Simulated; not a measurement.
**P_i (4-fold void) in NaP (P2_12_12_1), charge 0**

How does the lattice of NaP (P2_12_12_1) respond to P_i (4-fold void) at charge 0, and which states lie at the filling edge? The model is a cell of 64 host atoms with 1 P put in.

Program: an electronic-structure code. Level of theory: plane-wave PAW DFT, PBEsol; relaxation and single points of a defect supercell. Results are calculated unless marked as measured.

### 1. The structure

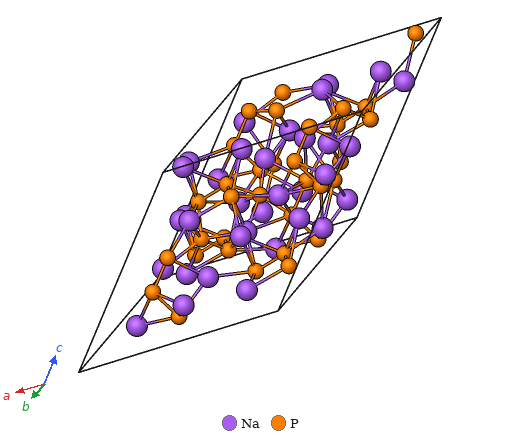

The cell as given, from a free direction (sodium purple, phosphorus orange). Some periodic images of atoms are drawn too.

The cell holds 65 atoms: 32 Na and 33 P. Cell: a = 12.979 Å, b = 12.979 Å, c = 12.979 Å, α = 128.8°, β = 125.0°, γ = 78.4°. It derives from NaP (space group P2_12_12_1). Nearest the centre at fractional (0.676, 0.595, 0.549): P65 at 0.00 Å, Na11 at 2.22 Å, P49 at 2.23 Å, Na24 at 2.24 Å, P60 at 2.24 Å, Na32 at 2.51 Å, Na4 at 2.76 Å, P34 at 2.92 Å.

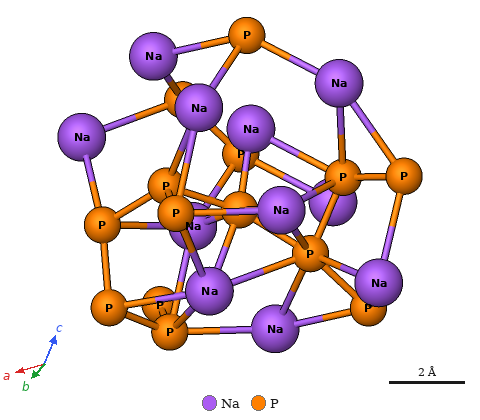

The atoms within 5 Å of the centre.

Screening for the image-charge correction: ε∞ = (10.88, 7.25, 7.20), ε0 = (16.23, 16.62, 12.17), computed on the host (DFPT, PBEsol).

The cell's shortest repeat is 11.2 Å.

Spin is on, and the cell's moment is fixed at 1 μB.

### 2. Geometry, PBEsol

Each atom starts 0.05 Å or so off its site in a random direction. Forces are taken at one point at (¼, ¼, ¼). The electron count is odd, so at least one spin is unpaired; this run locks the moment at 1 μB.

Contents of q0_M1.relax/input.yaml:

```yaml
crystal:
  lattice:
    - [-5.604331, 5.98992854, 10.05757802]
    - [5.604331, -5.98992854, 10.05757802]
    - [5.604331, 5.98992854, -10.05757802]
  atoms:
    - { symbol: Na, position: [0.02462326, 0.2807292, 0.58828732] }
    - { symbol: Na, position: [0.02462326, 0.7807292, 0.08828732] }
    - { symbol: Na, position: [0.52462326, 0.2807292, 0.08828732] }
    - { symbol: Na, position: [0.52462326, 0.7807292, 0.58828732] }
    - { symbol: Na, position: [0.22537674, 0.31366406, 0.25610594] }
    - { symbol: Na, position: [0.22537674, 0.81366406, 0.75610594] }
    - { symbol: Na, position: [0.72537674, 0.31366406, 0.75610594] }
    - { symbol: Na, position: [0.72537674, 0.81366406, 0.25610594] }
    - { symbol: Na, position: [0.30755812, 0.4692708, 0.99389406] }
    - { symbol: Na, position: [0.30755812, 0.9692708, 0.49389406] }
    - { symbol: Na, position: [0.80755812, 0.4692708, 0.49389406] }
    - { symbol: Na, position: [0.80755812, 0.9692708, 0.99389406] }
    - { symbol: Na, position: [0.44244188, 0.43633594, 0.66171268] }
    - { symbol: Na, position: [0.44244188, 0.93633594, 0.16171268] }
    - { symbol: Na, position: [0.94244188, 0.43633594, 0.16171268] }
    - { symbol: Na, position: [0.94244188, 0.93633594, 0.66171268] }
    - { symbol: Na, position: [0.01642981, 0.26673614, 0.864826] }
    - { symbol: Na, position: [0.01642981, 0.76673614, 0.364826] }
    - { symbol: Na, position: [0.51642981, 0.26673614, 0.364826] }
    - { symbol: Na, position: [0.51642981, 0.76673614, 0.864826] }
    - { symbol: Na, position: [0.23357019, 0.0983962, 0.75030633] }
    - { symbol: Na, position: [0.23357019, 0.5983962, 0.25030633] }
    - { symbol: Na, position: [0.73357019, 0.0983962, 0.25030633] }
    - { symbol: Na, position: [0.73357019, 0.5983962, 0.75030633] }
    - { symbol: Na, position: [0.09808986, 0.48326386, 0.49969367] }
    - { symbol: Na, position: [0.09808986, 0.98326386, 0.99969367] }
    - { symbol: Na, position: [0.59808986, 0.48326386, 0.99969367] }
    - { symbol: Na, position: [0.59808986, 0.98326386, 0.49969367] }
    - { symbol: Na, position: [0.15191014, 0.1516038, 0.385174] }
    - { symbol: Na, position: [0.15191014, 0.6516038, 0.885174] }
    - { symbol: Na, position: [0.65191014, 0.1516038, 0.885174] }
    - { symbol: Na, position: [0.65191014, 0.6516038, 0.385174] }
    - { symbol: P, position: [0.45460435, 0.03949736, 0.02817714] }
    - { symbol: P, position: [0.45460435, 0.53949736, 0.52817714] }
    - { symbol: P, position: [0.95460435, 0.03949736, 0.52817714] }
    - { symbol: P, position: [0.95460435, 0.53949736, 0.02817714] }
    - { symbol: P, position: [0.29539565, 0.32357279, 0.08489301] }
    - { symbol: P, position: [0.29539565, 0.82357279, 0.58489301] }
    - { symbol: P, position: [0.79539565, 0.32357279, 0.58489301] }
    - { symbol: P, position: [0.79539565, 0.82357279, 0.08489301] }
    - { symbol: P, position: [0.48867978, 0.21050264, 0.66510699] }
    - { symbol: P, position: [0.48867978, 0.71050264, 0.16510699] }
    - { symbol: P, position: [0.98867978, 0.21050264, 0.16510699] }
    - { symbol: P, position: [0.98867978, 0.71050264, 0.66510699] }
    - { symbol: P, position: [0.26132022, 0.42642721, 0.72182286] }
    - { symbol: P, position: [0.26132022, 0.92642721, 0.22182286] }
    - { symbol: P, position: [0.76132022, 0.42642721, 0.22182286] }
    - { symbol: P, position: [0.76132022, 0.92642721, 0.72182286] }
    - { symbol: P, position: [0.46935473, 0.48192612, 0.33431897] }
    - { symbol: P, position: [0.46935473, 0.98192612, 0.83431897] }
    - { symbol: P, position: [0.96935473, 0.48192612, 0.83431897] }
    - { symbol: P, position: [0.96935473, 0.98192612, 0.33431897] }
    - { symbol: P, position: [0.28064527, 0.11496424, 0.01257139] }
    - { symbol: P, position: [0.28064527, 0.61496424, 0.51257139] }
    - { symbol: P, position: [0.78064527, 0.11496424, 0.51257139] }
    - { symbol: P, position: [0.78064527, 0.61496424, 0.01257139] }
    - { symbol: P, position: [0.35239285, 0.26807388, 0.73742861] }
    - { symbol: P, position: [0.35239285, 0.76807388, 0.23742861] }
    - { symbol: P, position: [0.85239285, 0.26807388, 0.23742861] }
    - { symbol: P, position: [0.85239285, 0.76807388, 0.73742861] }
    - { symbol: P, position: [0.39760715, 0.13503576, 0.41568103] }
    - { symbol: P, position: [0.39760715, 0.63503576, 0.91568103] }
    - { symbol: P, position: [0.89760715, 0.13503576, 0.91568103] }
    - { symbol: P, position: [0.89760715, 0.63503576, 0.41568103] }
  supercell: [1, 1, 1]
  defects:
    - { interstitial: { symbol: P, position: [0.675648, 0.595212, 0.549311] } }
basis:
  ecutwfc: 420
  xc_grid: 2
hamiltonian:
  xc: pbesol
kpoints:
  mp_grid: { grid: [1, 1, 1], shift: [0.25, 0.25, 0.25] }
magnetization:
  spin_polarized: true
  initial_magnetization: 1
  spin_locking: { lock_magnetization: hard }
scf:
  occupations: { method: fixed }
  max_iter: 60
output:
  forces: true
  charged_corrections:
    epsilon: [10.88, 7.25, 7.2]
    static_epsilon: [16.23, 16.62, 12.17]
relax:
  f_tol: 0.02
  max_steps: 80
  random_displacement: { amplitude: 0.05, seed: 3137 }
checkpoint:
  write: "../q0_M1.relax.run"
  compress: false
  write_wavefunctions: true
  write_every: 100000
```

Command:

```
dft run input.yaml --threads 4 --pin off --max-ram 6594MiB --backend cpu --events-out ev --progress --plain --runs-dir out
```

Numbers of over 12 decimals in the logs are rounded to 6 here.

Log:

```text
[... repeated set-up lines and file paths are left out, and long positions are rounded to six places ...]
Engine: dft, aarch64-unknown-linux-gnu
Pseudopotentials: kind: paw
Pseudopotential: Na, paw, valence charge 9, recommended cutoff 420 eV (normal), Na.paw
Pseudopotential: P, paw, valence charge 5, recommended cutoff 420 eV (normal), P.paw
Functional definition: PBEsol
  exchange = pbesol_x
  correlation = pbesol_c
Crystal: 65 atoms, lattice volume = 1350.513 Å³
Basis set: ecut = 420 eV, 26439 PW (Γ), exchange–correlation on 180×180×180 points (8 copies of the dense FFT grid, shifted against one another)
Bands: 292, of which v1, the nominal top of the filled ones, is band 227 counted from 1 (226 counted from 0)
Symmetry: 1 space group operations
k-points: 1
Non-local potential: Na, projectors of the file, l = 0: 3, l = 1: 2, l = 2: 1
Non-local potential: P, projectors of the file, l = 0: 2, l = 1: 2, l = 2: 2
PAW form: soft (Blöchl's): semilocal exchange-correlation on the pseudo side does not see the compensation charge
PAW frozen core: Na, regenerated for the run's functional, and the local potential with it (the file was generated under x = pbe(κ = 0.804, μ = 0.219515), c = pbe(β = 0.066725))
PAW frozen core: P, regenerated for the run's functional, and the local potential with it (the file was generated under x = pbe(κ = 0.804, μ = 0.219515), c = pbe(β = 0.066725))
PAW one-centre angular grid: Na, 110 points (default); XC on 64 Gauss nodes
PAW one-centre angular grid: P, 110 points (default); XC on 64 Gauss nodes
Initial density: superposition of atomic densities (chi_scale 0.1, normalization cell, long waves kept (reshape's long-wave potential 0.12 eV rms))
Starting moments: Σ|m| = 1 μB on 65 of 65 sites
Initial wavefunctions: pseudopotential atomic-orbital guess
Functional: x = pbesol(κ = 0.804, μ = 0.123457), c = pbesol(β = 0.046)
SCF iter   1: F=—  HF=-71676.403511 eV  |F-HF|=—  |Δ(HF+E_count)|=         —  Δρ=1.93e-2 (↑1.78e-2 ↓1.93e-2)  dr2=1.75e1  dr2_m=4.10e-2  M=1.000 μB ∫|m|=1.015 μB  β_m=0.30  ethr=3.10e-3  ⟨swp⟩=6.0  Hψ=1834  notcnv=0  defer=118
preconditioner: auto → Resta (q_TF=auto, 2.274 Å⁻¹)  ε∞=3.8  [insulator: Δε(μ)=0.283 eV  Ē_g=8.410 eV  n_scr=270 (ndim 8)  ℏωp=14.2 eV  f_vac=0.000  ε∞_Penn≈3.8]
spin=Collinear: Resta preconditioning applied to the charge; magnetization (m = ρ↑ − ρ↓) channel mixes plain (no charge-response kernel on spin).
SCF iter   2: F=—  HF=-71672.708233 eV  |F-HF|=—  |Δ(HF+E_count)|=    3.70e0  Δρ=1.25e-2 (↑1.17e-2 ↓1.25e-2)  dr2=7.24e0  dr2_m=2.46e-2  M=1.000 μB ∫|m|=1.020 μB  β_m=0.55  ethr=3.10e-3  ⟨swp⟩=2.0  Hψ=618  notcnv=0  defer=119
SCF iter   3: F=—  HF=-71670.701527 eV  |F-HF|=—  |Δ(HF+E_count)|=    2.01e0  Δρ=2.64e-3 (↑2.58e-3 ↓2.64e-3)  dr2=3.79e-1  dr2_m=3.03e-3  M=1.000 μB ∫|m|=1.072 μB  β_m=0.75  ethr=1.60e-3  ⟨swp⟩=3.0  Hψ=896  notcnv=0  defer=119
SCF iter   4: F=—  HF=-71670.690484 eV  |F-HF|=—  |Δ(HF+E_count)|=   1.10e-2  Δρ=8.24e-4 (↑7.25e-4 ↓8.24e-4)  dr2=8.87e-2  dr2_m=3.78e-4  M=1.000 μB ∫|m|=1.094 μB  β_m=0.70  ethr=8.37e-5  ⟨swp⟩=3.0  Hψ=743  notcnv=0  defer=127
SCF iter   5: F=—  HF=-71670.683346 eV  |F-HF|=—  |Δ(HF+E_count)|=   7.14e-3  Δρ=2.73e-4 (↑2.59e-4 ↓2.73e-4)  dr2=6.95e-3  dr2_m=2.34e-5  M=1.000 μB ∫|m|=1.100 μB  β_m=0.79  ethr=1.96e-5  ⟨swp⟩=3.5  Hψ=703  notcnv=0  defer=127
SCF iter   6: F=—  HF=-71670.686076 eV  |F-HF|=—  |Δ(HF+E_count)|=   2.73e-3  Δρ=1.13e-4 (↑1.07e-4 ↓1.13e-4)  dr2=1.48e-3  dr2_m=2.77e-6  M=1.000 μB ∫|m|=1.102 μB  β_m=0.85  ethr=1.53e-6  ⟨swp⟩=3.0  Hψ=728  notcnv=0  defer=127
SCF iter   7: F=—  HF=-71670.686461 eV  |F-HF|=—  |Δ(HF+E_count)|=   3.85e-4  Δρ=3.77e-5 (↑3.59e-5 ↓3.77e-5)  dr2=2.31e-4  dr2_m=2.56e-7  M=1.000 μB ∫|m|=1.102 μB  β_m=0.79  ethr=3.26e-7  ⟨swp⟩=2.5  Hψ=626  notcnv=0  defer=127
SCF iter   8: F=—  HF=-71670.686438 eV  |F-HF|=—  |Δ(HF+E_count)|=   2.32e-5  Δρ=1.37e-5 (↑1.34e-5 ↓1.37e-5)  dr2=3.20e-5  dr2_m=7.86e-8  M=1.000 μB ∫|m|=1.102 μB  β_m=0.84  ethr=5.11e-8  ⟨swp⟩=3.0  Hψ=709  notcnv=0  defer=127
SCF iter   9: F=-71670.686436 eV  HF=-71670.686437 eV  |F-HF|=1.12e-6  |Δ(HF+E_count)|=   3.10e-7  Δρ=5.24e-6 (↑4.79e-6 ↓5.24e-6)  dr2=3.07e-6  dr2_m=1.35e-8  M=1.000 μB ∫|m|=1.102 μB  ethr=2.21e-9  ⟨swp⟩=4.5  Hψ=1515  notcnv=0
SCF 1 converged in 9 iterations: F = -71670.686436 eV  dr2 = 3.07e-6
  greatest PAW one-centre occupation: 0.999 electrons in one spin orbital (limit 2), on the Na atom at site 10 (counted from 0), in its partial waves of l = 0
relax step   1: F+E_penalty+E_count = -71670.68643626 eV  Δ(F+E_penalty+E_count) = +0.000e0 eV  max|allowed force component| = 2.858e0 eV/Å  Δτ_max = 0.0000 Å  (9 SCF iters, dr2 threshold 1.00e-5 eV, accepted)
[... the SCF cycles and remarks between the steps are left out from here to the last step ...]
relax step   2: F+E_penalty+E_count = -71672.12169086 eV  Δ(F+E_penalty+E_count) = -1.435e0 eV  max|allowed force component| = 1.177e0 eV/Å  Δτ_max = 0.1983 Å  (6 SCF iters, dr2 threshold 1.00e-4 eV, accepted)
relax step   3: F+E_penalty+E_count = -71672.66271647 eV  Δ(F+E_penalty+E_count) = -5.410e-1 eV  max|allowed force component| = 5.594e-1 eV/Å  Δτ_max = 0.2000 Å  (6 SCF iters, dr2 threshold 8.66e-5 eV, accepted)
relax step   4: F+E_penalty+E_count = -71672.84964064 eV  Δ(F+E_penalty+E_count) = -1.869e-1 eV  max|allowed force component| = 1.214e-1 eV/Å  Δτ_max = 0.1947 Å  (6 SCF iters, dr2 threshold 5.31e-5 eV, accepted)
relax step   5: F+E_penalty+E_count = -71672.92808142 eV  Δ(F+E_penalty+E_count) = -7.844e-2 eV  max|allowed force component| = 1.235e-1 eV/Å  Δτ_max = 0.2000 Å  (8 SCF iters, dr2 threshold 9.22e-7 eV, accepted)
relax step   6: F+E_penalty+E_count = -71672.96184218 eV  Δ(F+E_penalty+E_count) = -3.376e-2 eV  max|allowed force component| = 1.217e-1 eV/Å  Δτ_max = 0.1912 Å  (8 SCF iters, dr2 threshold 9.54e-7 eV, accepted)
relax step   7: F+E_penalty+E_count = -71672.98082782 eV  Δ(F+E_penalty+E_count) = -1.899e-2 eV  max|allowed force component| = 5.182e-2 eV/Å  Δτ_max = 0.0693 Å  (6 SCF iters, dr2 threshold 1.44e-5 eV, accepted)
relax step   8: F+E_penalty+E_count = -71672.92107412 eV  Δ(F+E_penalty+E_count) = +5.975e-2 eV  max|allowed force component| = 4.788e-1 eV/Å  Δτ_max = 0.2000 Å  (8 SCF iters, dr2 threshold 4.87e-7 eV, rejected (line search))
relax step   9: F+E_penalty+E_count = -71672.99685971 eV  Δ(F+E_penalty+E_count) = -1.603e-2 eV  max|allowed force component| = 5.380e-2 eV/Å  Δτ_max = 0.1000 Å  (9 SCF iters, accepted)
relax step  10: F+E_penalty+E_count = -71673.00049246 eV  Δ(F+E_penalty+E_count) = -3.633e-3 eV  max|allowed force component| = 7.182e-2 eV/Å  Δτ_max = 0.0483 Å  (7 SCF iters, dr2 threshold 5.25e-7 eV, accepted)
relax step  11: F+E_penalty+E_count = -71673.00408623 eV  Δ(F+E_penalty+E_count) = -3.594e-3 eV  max|allowed force component| = 2.483e-2 eV/Å  Δτ_max = 0.0485 Å  (6 SCF iters, dr2 threshold 5.16e-6 eV, accepted)
relax step  12: F+E_penalty+E_count = -71673.00489964 eV  Δ(F+E_penalty+E_count) = -8.134e-4 eV  max|allowed force component| = 2.394e-2 eV/Å  Δτ_max = 0.0128 Å  (6 SCF iters, accepted)
SCF iter   1: F=—  HF=-71673.004953 eV  |F-HF|=—  |Δ(HF+E_count)|=         —  Δρ=2.16e-4 (↑2.01e-4 ↓2.16e-4)  dr2=1.65e-3  dr2_m=1.19e-5  M=1.000 μB ∫|m|=1.107 μB  β_m=0.30  ethr=4.47e-6  ⟨swp⟩=6.0  Hψ=975  notcnv=0  defer=127
SCF iter   2: F=—  HF=-71673.004752 eV  |F-HF|=—  |Δ(HF+E_count)|=   2.01e-4  Δρ=1.57e-4 (↑1.47e-4 ↓1.57e-4)  dr2=8.07e-4  dr2_m=6.71e-6  M=1.000 μB ∫|m|=1.107 μB  β_m=0.65  ethr=3.65e-7  ⟨swp⟩=2.0  Hψ=704  notcnv=0  defer=127
SCF iter   3: F=—  HF=-71673.004544 eV  |F-HF|=—  |Δ(HF+E_count)|=   2.08e-4  Δρ=1.80e-5 (↑1.72e-5 ↓1.80e-5)  dr2=3.23e-5  dr2_m=2.22e-7  M=1.000 μB ∫|m|=1.107 μB  β_m=0.65  ethr=1.78e-7  ⟨swp⟩=2.5  Hψ=764  notcnv=0  defer=127
SCF iter   4: F=—  HF=-71673.005298 eV  |F-HF|=—  |Δ(HF+E_count)|=   7.54e-4  Δρ=7.28e-6 (↑6.84e-6 ↓7.28e-6)  dr2=3.21e-6  dr2_m=3.66e-8  M=1.000 μB ∫|m|=1.107 μB  β_m=0.75  ethr=7.13e-9  ⟨swp⟩=3.5  Hψ=814  notcnv=0  defer=127
SCF iter   5: F=—  HF=-71673.005299 eV  |F-HF|=—  |Δ(HF+E_count)|=   5.34e-7  Δρ=2.52e-6 (↑2.52e-6 ↓2.52e-6)  dr2=7.71e-7  dr2_m=4.24e-9  M=1.000 μB ∫|m|=1.107 μB  β_m=0.81  ethr=7.08e-10  ⟨swp⟩=2.5  Hψ=693  notcnv=0  defer=127
SCF iter   6: F=—  HF=-71673.005299 eV  |F-HF|=—  |Δ(HF+E_count)|=   6.63e-8  Δρ=8.35e-7 (↑7.20e-7 ↓8.35e-7)  dr2=1.16e-7  dr2_m=5.41e-10  M=1.000 μB ∫|m|=1.107 μB  β_m=0.77  ethr=1.70e-10  ⟨swp⟩=2.5  Hψ=647  notcnv=0  defer=127
SCF iter   7: F=-71673.005299 eV  HF=-71673.005299 eV  |F-HF|=3.78e-9  |Δ(HF+E_count)|=   4.95e-9  Δρ=3.48e-7 (↑3.04e-7 ↓3.48e-7)  dr2=1.08e-8  dr2_m=8.53e-11  M=1.000 μB ∫|m|=1.107 μB  ethr=2.21e-11  ⟨swp⟩=5.0  Hψ=1340  notcnv=0
SCF 13 converged in 7 iterations: F = -71673.005299 eV  dr2 = 1.08e-8
relax step  13: F+E_penalty+E_count = -71673.00529895 eV  Δ(F+E_penalty+E_count) = -3.993e-4 eV  max|allowed force component| = 7.430e-3 eV/Å  Δτ_max = 0.0132 Å  (7 SCF iters, accepted)
NSCF: frozen V_eff on 1 k-points
the band table was solved once a step of the walk had ended and its energy, with any forces and stress, was formed, with the checks that follow a solve (2605 applications of the Hamiltonian). They found nothing against the state; [...]
SCF converged after 7 iterations
Stability checked in part: among states of this total moment the steps that led to this state did not find it unstable. No probe was made; neither looks for a lower state of another moment (fixed_total_moment; see scf.lower_state_search)
Magnetization: 1.0000 μB (227.0000 up, 226.0000 down)
Absolute magnetization: 1.1101 μB (∫|ρ↑−ρ↓|, with the PAW one-centre terms)
Spin contamination: 0.0024 ħ² per cell (⟨S²⟩ above its minimum at these occupations)
Per-site moments (μB) at R_I (Å): [(0.000162392, 1.159682), (0.000975688, 1.171832), (0.00336006, 1.173329), [... 62 left out ...]
Free energy (F): -71673.005299 eV
Harris-Foulkes:  -71673.005299 eV  (|F-HF|=3.78e-9)
Internal energy: -71673.005299 eV  (E = F + TS)
E sigma→0 (E₀):  -71673.005299 eV
Fermi energy:    4.983085 (↑ 4.983085, ↓ 4.883174) eV
--- Per-component energies (eV) ---
  E_band       = -6590.291949
  E_kinetic    = 6201.186060
  E_local      = -44397.919706  (includes V_loc(G=0)·N_el)
  E_nonlocal   = 4835.388487
  E_hartree    = 15936.628892
  E_xc         = -3252.944877
  E_vxc        = -3606.640330  (∫ρ·V_xc dr)
  E_paw        = -26394.143791  (= ΣΔE_a)
  E_vpaw       = -1495.564772  (= ΣTr[D̂ρ^β])
  E_aug_tail   = -0.000724  (compensation charges beyond the density's cutoff)
  E_ewald      = -24604.471011
  E_core_change = 3.271371  (= ΣΔE_core)
  E_smearing   = -0.000000  (= −TS)
  E_closure    = 0.000000  (closes the sum)
  Σ components = -71673.005299   (vs F -71673.005299, Δ=0.00e0)
--- Forces (eV/Å), atoms counted from 1 ---
  atom   1  Na    -0.00021323    -0.00086528     0.00021317
  atom   2  Na     0.00105849    -0.00107882    -0.00094708
  [... 1 atom left out ...]
  atom   4  Na    -0.00305456     0.00084269     0.00133913
  [... 6 atoms left out ...]
  atom  11  Na     0.00059838    -0.00063209     0.00203760
  [... 7 atoms left out ...]
  atom  19  Na    -0.00014282    -0.00224609    -0.00073640
  [... 4 atoms left out ...]
  atom  24  Na     0.00146144     0.00301622     0.00219891
  [... 7 atoms left out ...]
  atom  32  Na     0.00145237     0.00022631    -0.00071048
  [... 1 atom left out ...]
  atom  34  P     -0.00238606    -0.00119298    -0.00520124
  [... 13 atoms left out ...]
  atom  48  P     -0.00503099     0.00539683     0.00462293
  atom  49  P      0.00296721     0.00100630     0.00355848
  [... 10 atoms left out ...]
  atom  60  P     -0.00187143     0.00177547    -0.00364190
  [... 4 atoms left out ...]
  atom  65  P      0.00532030     0.00120162    -0.00496577
  max |Σ_I F_I| component: 3.90e-5 eV/Å
--- Band table (eV) ---
  k-point 0 ↑: bands = ["-46.8400", "-46.8037", "-46.7929", "-46.7855", [... 284 left out ...] "10.1607", "10.1885", "10.2644", "10.3171"]
  k-point 0 ↓: bands = ["-46.8387", "-46.8033", "-46.7925", "-46.7852", [... 284 left out ...] "10.1824", "10.2070", "10.2803", "10.3290"]
--- Relaxed structure (13 steps of the walk, 12 accepted, 0 SCFs on fresh bases) ---
  F+E_penalty+E_count = -71673.00529895 eV   max|allowed force component| = 7.430e-3 eV/Å
  atoms:
    - { symbol: Na, position: [0.023972, 0.277678, 0.590003] }
    - { symbol: Na, position: [-0.010375, 0.773519, 0.037902] }
    [... 1 atom left out ...]
    - { symbol: Na, position: [0.512051, 0.794168, 0.564958] }
    [... 6 atoms left out ...]
    - { symbol: Na, position: [0.821904, 0.475709, 0.514451] }
    [... 7 atoms left out ...]
    - { symbol: Na, position: [0.507712, 0.255657, 0.354634] }
    [... 4 atoms left out ...]
    - { symbol: Na, position: [0.703634, 0.543234, 0.736791] }
    [... 7 atoms left out ...]
    - { symbol: Na, position: [0.647977, 0.650707, 0.382855] }
    [... 1 atom left out ...]
    - { symbol: P, position: [0.435354, 0.526271, 0.510932] }
    [... 13 atoms left out ...]
    - { symbol: P, position: [0.776494, 0.963185, 0.742983] }
    - { symbol: P, position: [0.464348, 0.474083, 0.330815] }
    [... 10 atoms left out ...]
    - { symbol: P, position: [0.883425, 0.819218, 0.777880] }
    [... 4 atoms left out ...]
    - { symbol: P, position: [0.716301, 0.682923, 0.657466] }
```

It took 5.6 min on 4 threads of Arm Neoverse V2, shared host; peak memory 4.2 GiB.

(Part 1 of 2 ends here.)

[Logs are printed without paths, hosts, clocks, repeated set-up lines and the standing remarks that a program may print on its own settings, such as how far it seeks lower states.]

[Hosts, paths, dates, database ids (printed as entryN), source tags and the programs' standing remarks are cut or masked in the printed files.]

[A defect's name tells the site on which it was built; relaxed atoms can leave that site.]

[For some hosts the program warned that the k-mesh of the response run may be too coarse for force constants and the static dielectric constant; such warnings are not shown here.]
